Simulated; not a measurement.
# C_Si (site 2) (−1) in a 108-atom cell of SiC (P6_3mc)

Aim: the structure, spin and electronic states of C_Si (site 2) in SiC (P6_3mc) with charge −1. The model is a cell of 108 host atoms with 1 Si taken out and 1 C put in.

Method: plane-wave PAW DFT, r2SCAN; relaxation and single points of a defect supercell at fixed charge in a uniform background.

## (1) The structure

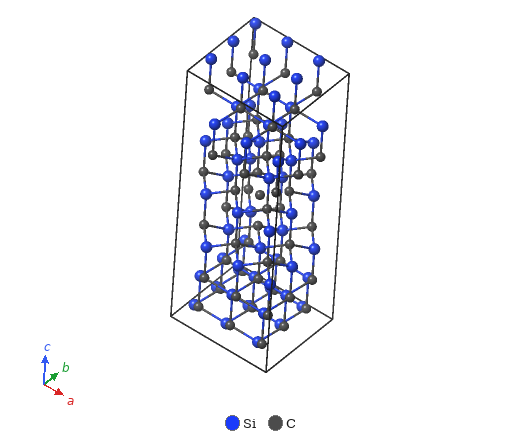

The starting structure, seen slightly off an axis (silicon blue, carbon dark grey). Some periodic images of atoms are drawn too.

The cell holds 108 atoms: 53 Si and 55 C. Cell: a = 9.236 Å, b = 9.236 Å, c = 15.108 Å, α = 90.0°, β = 90.0°, γ = 120.0°. It derives from SiC (space group P6_3mc). Nearest the centre at fractional (0.556, 0.444, 0.667): C51 at 0.00 Å, C45 at 1.88 Å, C93 at 1.88 Å, C57 at 1.88 Å, C59 at 1.89 Å, Si15 at 3.08 Å, Si39 at 3.08 Å, Si3 at 3.08 Å. The cell carries charge −1.

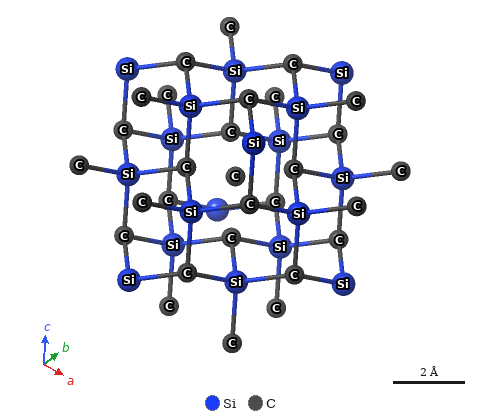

The atoms within 5 Å of the centre.

The host's dielectric constants go in as inputs: (7.09, 7.09, 7.35) for the electrons alone, (10.43, 10.43, 10.95) with the ions, computed on the host (DFPT, PBEsol, on the r2SCAN cell), and a cell off the functional's own equilibrium shifts the ionic part.

The cell's shortest repeat is 9.2 Å.

The run is spin-polarised, with the moment locked to 1 μB.

## (2) Relaxing the atoms, r2SCAN

Random displacements of about 0.05 Å break the site symmetry at the start, so that the relaxation can reach a distorted minimum if there is one. Forces are taken at one point at (¼, ¼, ¼). The cell holds 1 electron more than the neutral one, with a uniform background that keeps it neutral on the whole. The electron count is odd, so at least one spin is unpaired; this run locks the moment at 1 μB.

The input, qm1_M1.relax/input.yaml:

```yaml
crystal:
  lattice:
    - [9.23599493, 0.0, 0.0]
    - [-4.61799746, 7.99860624, 0.0]
    - [0.0, 0.0, 15.1078644]
  atoms:
    - { symbol: Si, position: [0.11111111, 0.22222222, 0.8329854] }
    - { symbol: Si, position: [0.22222222, 0.11111111, 0.3329854] }
    - { symbol: Si, position: [0.22222222, 0.11111111, 0.66650102] }
[... 5 atom lines left out ...]
    - { symbol: C, position: [0.11111111, 0.22222222, 0.70799668] }
[... 1 atom line left out ...]
    - { symbol: C, position: [0.22222222, 0.11111111, 0.54152848] }
[... 3 atom lines left out ...]
    - { symbol: Si, position: [0.22222222, 0.44444444, 0.66650102] }
[... 5 atom lines left out ...]
    - { symbol: C, position: [0.11111111, 0.55555556, 0.70799668] }
[... 1 atom line left out ...]
    - { symbol: C, position: [0.22222222, 0.44444444, 0.54152848] }
[... 5 atom lines left out ...]
    - { symbol: Si, position: [0.0, 0.66666667, 0.49972248] }
[... 1 atom line left out ...]
    - { symbol: C, position: [0.0, 0.66666667, 0.87436694] }
[... 1 atom line left out ...]
    - { symbol: C, position: [0.11111111, 0.88888889, 0.70799668] }
[... 3 atom lines left out ...]
    - { symbol: Si, position: [0.44444444, 0.22222222, 0.8329854] }
[... 1 atom line left out ...]
    - { symbol: Si, position: [0.55555556, 0.11111111, 0.66650102] }
[... 1 atom line left out ...]
    - { symbol: Si, position: [0.33333333, 0.0, 0.49972248] }
[... 1 atom line left out ...]
    - { symbol: C, position: [0.33333333, 0.0, 0.87436694] }
[... 1 atom line left out ...]
    - { symbol: C, position: [0.44444444, 0.22222222, 0.70799668] }
[... 1 atom line left out ...]
    - { symbol: C, position: [0.55555556, 0.11111111, 0.54152848] }
[... 1 atom line left out ...]
    - { symbol: Si, position: [0.44444444, 0.55555556, 0.8329854] }
    - { symbol: Si, position: [0.55555556, 0.44444444, 0.3329854] }
    - { symbol: C, position: [0.55555556, 0.44444444, 0.66650102] }
[... 1 atom line left out ...]
    - { symbol: Si, position: [0.33333333, 0.33333333, 0.49972248] }
[... 1 atom line left out ...]
    - { symbol: C, position: [0.33333333, 0.33333333, 0.87436694] }
    - { symbol: C, position: [0.33333333, 0.33333333, 0.37436694] }
    - { symbol: C, position: [0.44444444, 0.55555556, 0.70799668] }
[... 1 atom line left out ...]
    - { symbol: C, position: [0.55555556, 0.44444444, 0.54152848] }
[... 3 atom lines left out ...]
    - { symbol: Si, position: [0.55555556, 0.77777778, 0.66650102] }
[... 1 atom line left out ...]
    - { symbol: Si, position: [0.33333333, 0.66666667, 0.49972248] }
[... 1 atom line left out ...]
    - { symbol: C, position: [0.33333333, 0.66666667, 0.87436694] }
[... 1 atom line left out ...]
    - { symbol: C, position: [0.44444444, 0.88888889, 0.70799668] }
[... 1 atom line left out ...]
    - { symbol: C, position: [0.55555556, 0.77777778, 0.54152848] }
[... 1 atom line left out ...]
    - { symbol: Si, position: [0.77777778, 0.22222222, 0.8329854] }
[... 7 atom lines left out ...]
    - { symbol: C, position: [0.77777778, 0.22222222, 0.70799668] }
[... 3 atom lines left out ...]
    - { symbol: Si, position: [0.77777778, 0.55555556, 0.8329854] }
[... 1 atom line left out ...]
    - { symbol: Si, position: [0.88888889, 0.44444444, 0.66650102] }
[... 1 atom line left out ...]
    - { symbol: Si, position: [0.66666667, 0.33333333, 0.49972248] }
[... 1 atom line left out ...]
    - { symbol: C, position: [0.66666667, 0.33333333, 0.87436694] }
    - { symbol: C, position: [0.66666667, 0.33333333, 0.37436694] }
    - { symbol: C, position: [0.77777778, 0.55555556, 0.70799668] }
[... 1 atom line left out ...]
    - { symbol: C, position: [0.88888889, 0.44444444, 0.54152848] }
[... 1 atom line left out ...]
    - { symbol: Si, position: [0.77777778, 0.88888889, 0.8329854] }
[... 1 atom line left out ...]
    - { symbol: Si, position: [0.88888889, 0.77777778, 0.66650102] }
[... 1 atom line left out ...]
    - { symbol: Si, position: [0.66666667, 0.66666667, 0.49972248] }
[... 1 atom line left out ...]
    - { symbol: C, position: [0.66666667, 0.66666667, 0.87436694] }
    - { symbol: C, position: [0.66666667, 0.66666667, 0.37436694] }
    - { symbol: C, position: [0.77777778, 0.88888889, 0.70799668] }
[... 1 atom line left out ...]
    - { symbol: C, position: [0.88888889, 0.77777778, 0.54152848] }
    - { symbol: C, position: [0.77777778, 0.88888889, 0.04152848] }
  host:
    repeats: [3, 3, 1]
    atoms:
      - { symbol: Si, position: [0.33333333, 0.66666667, 0.8329854] }
      - { symbol: Si, position: [0.66666667, 0.33333333, 0.3329854] }
      # ... 10 more atoms of the perfect host
total_charge: -1
basis:
  ecutwfc: 500
  xc_grid: 2
hamiltonian:
  xc: r2scan
  pseudopotentials: { kind: paw, paw: { folder: soft_1 } }
kpoints:
  mp_grid: { grid: [1, 1, 1], shift: [0.25, 0.25, 0.25] }
magnetization:
  spin_polarized: true
  initial_magnetization: 1
  spin_locking: { lock_magnetization: hard }
scf:
  occupations: { method: fixed }
  max_iter: 100
output:
  forces: true
  charged_corrections:
    epsilon: [7.09, 7.09, 7.35]
    static_epsilon: [10.43, 10.43, 10.95]
    defect_position: [0.555556, 0.444444, 0.666501]
relax:
  f_tol: 0.02
  max_steps: 80
  random_displacement: { amplitude: 0.05, seed: 8781 }
checkpoint:
  write: "../qm1_M1.relax.run"
  compress: false
  write_wavefunctions: true
  write_every: 100000
```

Run with:

```bash
$ dft run input.yaml --threads 8 --pin off --max-ram 15073MiB --backend cpu --events-out ev --progress --plain --runs-dir out
```

Numbers of over 12 decimals in the logs are rounded to 6 here.

Output:

```text
[... repeated set-up lines and file paths are left out, and long positions are rounded to six places ...]
Warning: This run holds its total moment fixed (magnetization.spin_locking.lock_magnetization: hard) and mixes its density by anderson or broyden (scf.mixing.algorithm, typed or taken by auto). [...]
Engine: dft, aarch64-unknown-linux-gnu
Pseudopotentials: kind: paw
Pseudopotential: Si, paw, valence charge 4, recommended cutoff 500 eV (meta_gga), soft_1/Si.paw
Pseudopotential: C, paw, valence charge 4, recommended cutoff 500 eV (meta_gga), soft_1/C.paw
Functional definition: r2SCAN
  parameter k0 = 0.174
  parameter k1 = 0.065
  parameter a1 = 4.9479
  exchange = r2scan_x(k0 = k0, k1 = k1, a1 = a1)
  correlation = r2scan_c
Crystal: 108 atoms, lattice volume = 1116.095 Å³
Basis set: ecut = 500 eV, 28399 PW (Γ), exchange–correlation on 144×144×240 points (8 copies of the dense FFT grid, shifted against one another)
Bands: 325, of which v1, the nominal top of the filled ones, is band 217 counted from 1 (216 counted from 0)
Symmetry: 1 space group operations
k-points: 1
Non-local potential: Si, projectors of the file, l = 0: 2, l = 1: 2, l = 2: 1
Non-local potential: C, projectors of the file, l = 0: 2, l = 1: 2, l = 2: 1
PAW form: soft (Blöchl's): semilocal exchange-correlation on the pseudo side does not see the compensation charge
PAW frozen core: Si, regenerated for the run's functional (the file was generated under x = pbe(κ = 0.804, μ = 0.219515), c = pbe(β = 0.066725))
PAW frozen core: C, regenerated for the run's functional (the file was generated under x = pbe(κ = 0.804, μ = 0.219515), c = pbe(β = 0.066725))
PAW one-centre angular grid: Si, 302 points (default); XC on 160 Gauss nodes
PAW one-centre angular grid: C, 302 points (default); XC on 219 of its mesh's 2255 points in the sphere
Initial density: superposition of atomic densities (chi_scale 0.1, normalization cell)
Starting moments: Σ|m| = 1 μB on 108 of 108 sites
Initial wavefunctions: pseudopotential atomic-orbital guess
Functional: x = r2scan, c = r2scan; τ floored in thin density (d = 2e-4 eV/Å³)
SCF iter   1: F=—  HF=-47797.732814 eV  |F-HF|=—  |Δ(HF+E_count)|=         —  Δρ=7.12e-2 (↑7.06e-2 ↓7.12e-2)  dr2=2.77e2  dr2_τ=7.31e0  dr2_m=4.63e-3  M=1.000 μB ∫|m|=1.001 μB  β_m=1.20  ethr=3.10e-3  ⟨swp⟩=5.0  Hψ=2226  notcnv=0  defer=208
preconditioner: auto → Resta (q_TF=auto, 2.330 Å⁻¹)  ε∞=3.9  [insulator: Δε(μ)=0.118 eV  Ē_g=13.689 eV  n_scr=244 (ndim 8)  ℏωp=23.1 eV  f_vac=0.000  ε∞_Penn≈3.9]
spin=Collinear: Resta preconditioning applied to the charge; magnetization (m = ρ↑ − ρ↓) channel mixes plain (no charge-response kernel on spin).
SCF iter   2: F=—  HF=-47743.550394 eV  |F-HF|=—  |Δ(HF+E_count)|=    5.42e1  Δρ=4.13e-2 (↑4.12e-2 ↓4.13e-2)  dr2=8.98e1  dr2_τ=3.82e-1  dr2_m=1.75e-4  M=1.000 μB ∫|m|=1.093 μB  β_m=1.20  ethr=3.10e-3  ⟨swp⟩=3.0  Hψ=1113  notcnv=0  defer=211  κ⁻¹=1.0e0(r=1)
SCF iter   3: F=—  HF=-47727.122189 eV  |F-HF|=—  |Δ(HF+E_count)|=    1.64e1  Δρ=1.59e-2 (↑1.59e-2 ↓1.59e-2)  dr2=7.94e0  dr2_τ=3.52e-2  dr2_m=1.84e-4  M=1.000 μB ∫|m|=1.172 μB  β_m=1.20  ethr=3.10e-3  ⟨swp⟩=3.0  Hψ=1004  notcnv=0  defer=210  κ⁻¹=6.3e-2(r=2)
SCF iter   4: F=—  HF=-47727.810990 eV  |F-HF|=—  |Δ(HF+E_count)|=   6.89e-1  Δρ=1.03e-2 (↑1.03e-2 ↓1.03e-2)  dr2=2.69e0  dr2_τ=1.48e-2  dr2_m=6.60e-5  M=1.000 μB ∫|m|=1.159 μB  β_m=1.20  ethr=1.83e-3  ⟨swp⟩=3.0  Hψ=925  notcnv=0  defer=213  κ⁻¹=4.4e-3(r=3)
SCF iter   5: F=—  HF=-47728.251629 eV  |F-HF|=—  |Δ(HF+E_count)|=   4.41e-1  Δρ=1.86e-3 (↑1.86e-3 ↓1.86e-3)  dr2=1.35e-1  dr2_τ=1.49e-3  dr2_m=1.11e-4  M=1.000 μB ∫|m|=1.134 μB  β_m=1.20  ethr=6.21e-4  ⟨swp⟩=3.0  Hψ=859  notcnv=0  defer=213  κ⁻¹=2.7e-4(r=4)
SCF iter   6: F=—  HF=-47728.265317 eV  |F-HF|=—  |Δ(HF+E_count)|=   1.37e-2  Δρ=6.53e-4 (↑6.24e-4 ↓6.53e-4)  dr2=1.36e-2  dr2_τ=1.08e-4  dr2_m=6.78e-5  M=1.000 μB ∫|m|=1.142 μB  β_m=1.20  ethr=3.11e-5  ⟨swp⟩=2.0  Hψ=773  notcnv=0  defer=213  κ⁻¹=6.1e-5(r=5)
SCF iter   7: F=—  HF=-47728.267053 eV  |F-HF|=—  |Δ(HF+E_count)|=   1.74e-3  Δρ=4.95e-4 (↑4.95e-4 ↓4.93e-4)  dr2=6.39e-3  dr2_τ=4.04e-5  dr2_m=5.62e-6  M=1.000 μB ∫|m|=1.141 μB  β_m=1.20  ethr=3.15e-6  ⟨swp⟩=3.0  Hψ=881  notcnv=0  defer=213  κ⁻¹=6.3e-6(r=6)
SCF iter   8: F=—  HF=-47728.268451 eV  |F-HF|=—  |Δ(HF+E_count)|=   1.40e-3  Δρ=1.28e-4 (↑1.16e-4 ↓1.28e-4)  dr2=1.04e-3  dr2_τ=2.85e-6  dr2_m=2.04e-5  M=1.000 μB ∫|m|=1.140 μB  β_m=1.20  ethr=1.48e-6  ⟨swp⟩=2.0  Hψ=979  notcnv=0  defer=213  κ⁻¹=1.7e-6(r=7)
SCF iter   9: F=—  HF=-47728.268608 eV  |F-HF|=—  |Δ(HF+E_count)|=   1.57e-4  Δρ=7.32e-5 (↑7.32e-5 ↓7.22e-5)  dr2=4.40e-4  dr2_τ=1.30e-6  dr2_m=4.24e-6  M=1.000 μB ∫|m|=1.140 μB  β_m=1.20  ethr=2.41e-7  ⟨swp⟩=2.5  Hψ=877  notcnv=0  defer=213  κ⁻¹=3.9e-7(r=8)
SCF iter  10: F=—  HF=-47728.268646 eV  |F-HF|=—  |Δ(HF+E_count)|=   3.80e-5  Δρ=2.42e-5 (↑2.42e-5 ↓2.24e-5)  dr2=5.61e-5  dr2_τ=1.34e-7  dr2_m=1.58e-6  M=1.000 μB ∫|m|=1.140 μB  β_m=1.20  ethr=1.02e-7  ⟨swp⟩=2.0  Hψ=769  notcnv=0  defer=213  κ⁻¹=1.3e-7(r=8)
[...]
relax step   6: F+E_penalty+E_count = -47732.77983863 eV  Δ(F+E_penalty+E_count) = -1.985e-3 eV  max|allowed force component| = 1.500e-2 eV/Å  Δτ_max = 0.0054 Å  (9 SCF iters, accepted)
NSCF: frozen V_eff on 1 k-points
the band table was solved once a step of the walk had ended and its energy, with any forces and stress, was formed, with the checks that follow a solve (3395 applications of the Hamiltonian). They found nothing against the state; [...]
iter 1 solved again at ethr=1.91e-12 eV; its pass at ethr=3.10e-3 eV (dr2=8.28e-9 eV) is discarded
SCF iter   1: F=—  HF=-47732.779839 eV  |F-HF|=—  |Δ(HF+E_count)|=         —  Δρ=4.14e-7 (↑4.14e-7 ↓4.12e-7)  dr2=8.28e-9  dr2_τ=3.35e-11  dr2_m=8.42e-11  M=1.000 μB ∫|m|=1.147 μB  β_m=1.20  ethr=1.91e-12  ⟨swp⟩=2.0  Hψ=2215  notcnv=0
SCF iter   2: F=-47732.779839 eV  HF=-47732.779839 eV  |F-HF|=5.97e-10  |Δ(HF+E_count)|=   1.03e-9  Δρ=3.04e-7 (↑2.99e-7 ↓3.04e-7)  dr2=3.70e-9  dr2_τ=1.47e-11  dr2_m=6.33e-12  M=1.000 μB ∫|m|=1.147 μB  ethr=1.91e-12  ⟨swp⟩=2.0  Hψ=1002  notcnv=0
SCF 7 converged in 2 iterations: F = -47732.779839 eV  dr2 = 3.70e-9
NSCF: frozen V_eff on 1 k-points
the band table was solved once a step of the walk had ended and its energy, with any forces and stress, was formed, with the checks that follow a solve (2087 applications of the Hamiltonian). They found nothing against the state; [...]
SCF converged after 2 iterations
Stability not checked: this state was not tested for a lower state beside it, because the mixer in use, unlike msr1, does not test its closes by its own steps (another_mixer; see scf.mixing.algorithm and scf.lower_state_search)
Magnetization: 1.0000 μB (217.0000 up, 216.0000 down)
Absolute magnetization: 1.1507 μB (∫|ρ↑−ρ↓|, with the PAW one-centre terms)
Spin contamination: 0.0007 ħ² per cell (⟨S²⟩ above its minimum at these occupations)
Per-site moments (μB) at R_I (Å): [(0.00162732, 0.776025), (0.00168847, 0.775902), (0.00298973, 0.774195), [... 105 left out ...]
Free energy (F): -47732.779839 eV
Harris-Foulkes:  -47732.779839 eV  (|F-HF|=5.97e-10)
Internal energy: -47732.779839 eV  (E = F + TS)
E sigma→0 (E₀):  -47732.779839 eV
Fermi energy:    12.048892 (↑ 12.048892, ↓ 9.068471) eV
--- Per-component energies (eV) ---
  E_band       = 1338.247575
  E_kinetic    = 7239.759511
  E_local      = -5225.827181  (includes V_loc(G=0)·N_el)
  E_nonlocal   = 2380.005576
  E_hartree    = 1764.873286
  E_xc         = -5471.085891
  E_vxc        = -6375.008696  (∫ρ·V_xc dr)
  E_paw        = -33055.317698  (= ΣΔE_a)
  E_vpaw       = -508.244273  (= ΣTr[D̂ρ^β])
  E_aug_tail   = 0.000792  (compensation charges beyond the density's cutoff)
  E_vtau       = 297.815186  (kinetic-family band-sum trace: ∫τ·v_τ [+ j·A + Jᵃ·Aᵃ] dr)
  E_ewald      = -15359.774716
  E_core_change = -5.413518  (= ΣΔE_core)
  E_smearing   = -0.000000  (= −TS)
  E_closure    = -0.000000  (closes the sum)
  E_deformation_potential = -17.965725  (in the stress; not in F)
  Σ components = -47732.779839   (vs F -47732.779839, Δ=0.00e0)
--- Forces (eV/Å), atoms counted from 1 ---
  atom   1  Si     0.00077859     0.00078715     0.00070371
  atom   2  Si     0.00172945    -0.00109399    -0.00104235
  atom   3  Si     0.00130813     0.00424589     0.00028063
  [... 11 atoms left out ...]
  atom  15  Si     0.00349111     0.00172159     0.00257567
  [... 23 atoms left out ...]
  atom  39  Si    -0.00212651     0.00107915     0.00306379
  [... 5 atoms left out ...]
  atom  45  C      0.00172501    -0.01499376     0.00338628
  [... 5 atoms left out ...]
  atom  51  C     -0.00007999     0.00631415    -0.01317581
  [... 5 atoms left out ...]
  atom  57  C     -0.01244404     0.00414719     0.00238535
  [... 1 atom left out ...]
  atom  59  C      0.00165359    -0.00244224     0.00827184
  [... 3 atoms left out ...]
  atom  63  Si    -0.00097993    -0.00043333     0.00187659
  [... 29 atoms left out ...]
  atom  93  C      0.00497071     0.00224665     0.00245423
  [... 5 atoms left out ...]
  atom  99  Si    -0.00111448    -0.00022991    -0.00068484
  [... 9 atoms left out ...]
  max |Σ_I F_I| component: 6.78e-2 eV/Å
--- Charged-cell corrections in eV (Makov–Payne, q = -1.000 e, ε = [10.430, 10.430, 10.950]) ---
  F (periodic)     = -47732.779839  (uncorrected; the corrections below are reported, never added to it)
  E_corr1          = +0.166523  (monopole, q²α_M/2ε̄L, of the cell on which ε is isotropic)
  F Makov-Payne    = -47732.613316  (F + E_corr1; no measured alignment; for a localised charge, not one spread in a band: unchecked)
  no potential alignment in this run, which stands beside a crystal: run the host's input off dft write-host-input, and read the two finished runs by dft place-levels (neither reads a slab, a wire or a sheet, whose cell leaves a vacuum)
--- Band table (eV) ---
  k-point 0 ↑: bands = ["-6.6780", "-6.3547", "-6.1338", "-6.0125", [... 317 left out ...] "17.9698", "18.0184", "18.0419", "18.0671"]
  k-point 0 ↓: bands = ["-6.6602", "-6.3383", "-6.1189", "-5.9968", [... 317 left out ...] "17.9869", "18.0366", "18.0620", "18.0846"]
--- Relaxed structure (6 steps of the walk, 5 accepted, 0 SCFs on fresh bases) ---
  F+E_penalty+E_count = -47732.77983863 eV   max|allowed force component| = 1.500e-2 eV/Å
  atoms:
    - { symbol: Si, position: [0.112088, 0.221235, 0.832996] }
    - { symbol: Si, position: [0.221863, 0.113074, 0.333919] }
    - { symbol: Si, position: [0.225523, 0.115576, 0.666311] }
    [... 11 atoms left out ...]
    - { symbol: Si, position: [0.225283, 0.443699, 0.665961] }
    [... 23 atoms left out ...]
    - { symbol: Si, position: [0.557506, 0.115582, 0.666501] }
    [... 5 atoms left out ...]
    - { symbol: C, position: [0.456681, 0.245123, 0.703829] }
    [... 5 atoms left out ...]
    - { symbol: C, position: [0.555916, 0.444533, 0.666385] }
    [... 5 atoms left out ...]
    - { symbol: C, position: [0.456228, 0.544106, 0.703865] }
    [... 1 atom left out ...]
    - { symbol: C, position: [0.555410, 0.445022, 0.555623] }
    [... 3 atoms left out ...]
    - { symbol: Si, position: [0.556587, 0.775071, 0.665957] }
    [... 29 atoms left out ...]
    - { symbol: C, position: [0.755061, 0.543487, 0.703805] }
    [... 5 atoms left out ...]
    - { symbol: Si, position: [0.884811, 0.774864, 0.666332] }
    [... 9 atoms left out ...]
```

Elapsed: 4.5 min, on 8 threads of Arm Neoverse V1, shared host; peak memory 5.4 GiB.

Relaxation path:

| step | energy less that of the first step (eV) | largest force component (eV/Å) |
| --- | --- | --- |
| 1 | 0.0000 | 2.5412 |
| 2 | -3.3362 | 1.6500 |
| 3 | -4.4931 | 0.3032 |
| 4 | -4.5092 | 0.0970 |
| 5 | -4.5087 | 0.0931 |
| 6 | -4.5112 | 0.0150 |

Relaxation step 5 was tried and not accepted.

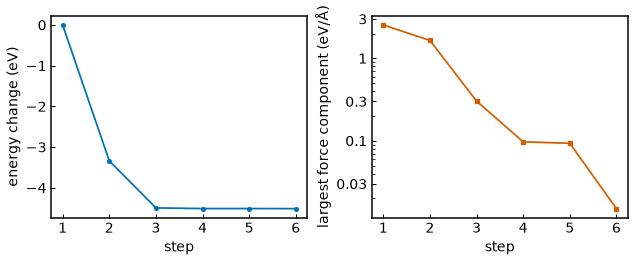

Energy and largest force along the relaxation.

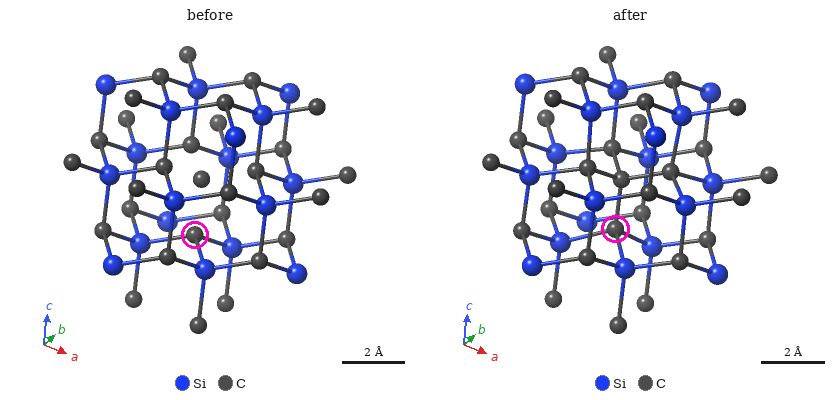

Before and after: the atoms that start within 5 Å of the centre. C59, which moves most, is ringed if it is among them.

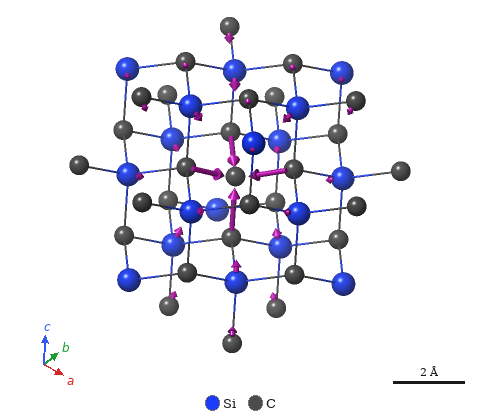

Displacements in the relaxation from the typed sites near the centre, exaggerated, the mean shift taken out; the longest in the cell stands for 0.21 Å.

The atoms that moved most (Å, from the sites as typed, ahead of the random displacement, the mean shift of all atoms taken out):

| atom | dx | dy | dz | length |
| --- | --- | --- | --- | --- |
| C59 | -0.003 | 0.003 | 0.208 | 0.208 |
| C57 | 0.163 | -0.094 | -0.068 | 0.199 |
| C93 | -0.153 | -0.099 | -0.069 | 0.195 |
| C45 | 0.008 | 0.181 | -0.068 | 0.194 |
| Si49 | 0.045 | -0.029 | -0.039 | 0.066 |
| Si89 | -0.024 | 0.014 | 0.052 | 0.059 |
| Si85 | -0.020 | -0.029 | -0.041 | 0.054 |
| Si53 | 0.008 | 0.015 | 0.050 | 0.053 |

The largest force component ends at 0.0150 eV/Å, within the tolerance of 0.02 eV/Å. The energy fell by 4.51 eV, counted from the randomly displaced start.

Neighbours of C51 at the end:

| atom | distance (Å) |
| --- | --- |
| C59 | 1.673 |
| C93 | 1.690 |
| C57 | 1.691 |
| C45 | 1.692 |
| Si89 | 3.017 |
| Si49 | 3.025 |
| Si53 | 3.030 |
| Si101 | 3.031 |
| Si85 | 3.032 |
| Si37 | 3.036 |
| Si99 | 3.044 |
| Si87 | 3.045 |
| Si3 | 3.045 |
| Si39 | 3.046 |
| Si63 | 3.050 |
| Si15 | 3.050 |

Among the atoms that came to bonding distance: C45–C51 1.69 Å (from 1.88); C57–C51 1.69 Å (from 1.88); C59–C51 1.67 Å (from 1.89).

(Part 1 of 2 ends here.)

[Logs are printed without paths, hosts, clocks, repeated set-up lines and the standing remarks that a program may print on its own settings, such as how far it seeks lower states.]

[Hosts, paths, dates, database ids (printed as entryN), source tags and the programs' standing remarks are cut or masked in the printed files.]

[A defect's name tells the site on which it was built; relaxed atoms can leave that site.]

[For some hosts the program warned that the k-mesh of the response run may be too coarse for force constants and the static dielectric constant; such warnings are not shown here.]
